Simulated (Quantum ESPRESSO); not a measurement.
# The band structure of KBr

KBr (space group Fm3̄m, No. 225), a = 6.600 Å. The bands below were computed with PBE in Quantum ESPRESSO (a plane-wave cutoff of 1034 eV). Dots are the computed points. Zero is the top of the valence band.

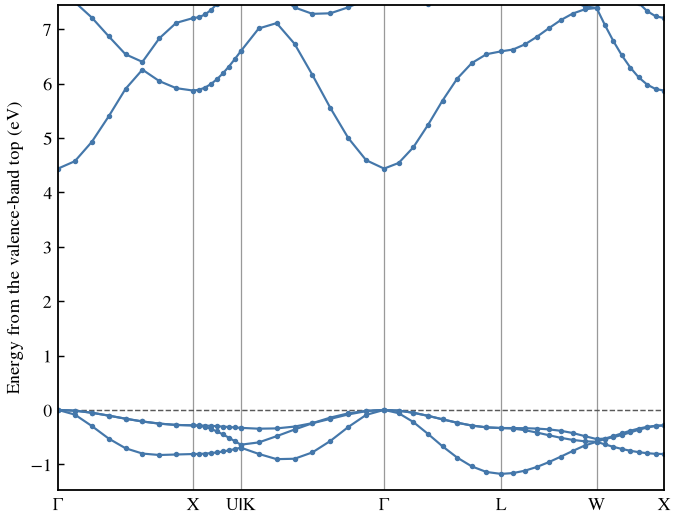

Both band edges lie at Γ on this path. The smallest gap on the path, 4.44 eV, is a vertical one to within 0.01 eV. The uppermost set of filled bands, three in number, spans 1.2 eV on these lines. Gaps from PBE tend to fall short of measured ones, often by a third or more. The run leaves out spin–orbit coupling, which splits some of these bands by up to a few tenths of an eV.

| point | highest filled (eV) | lowest empty (eV) | difference (eV) |
| --- | --- | --- | --- |
| Γ | 0.00 | 4.44 | 4.44 |
| X | −0.28 | 5.87 | 6.16 |
| U | −0.33 | 6.60 | 6.93 |
| K | −0.33 | 6.60 | 6.93 |
| L | −0.33 | 6.59 | 6.92 |
| W | −0.54 | 7.39 | 7.93 |

Measured cost of this study's runs, whether or not they are used above (Quantum ESPRESSO's pw.x, PBE, KBr, 2 atoms, cutoff 76 Ry), all on 4 MPI ranks of Arm Neoverse V1, shared host:

| run | k-mesh | wall time |
| --- | --- | --- |
| SCF | 6×6×6 | 10 s |
| bands at fixed density | – | 10 s |

Each time is that of one step. Some steps read the files of earlier runs, which need not all be listed here.

[This study's Quantum ESPRESSO runs used version 7.5.]
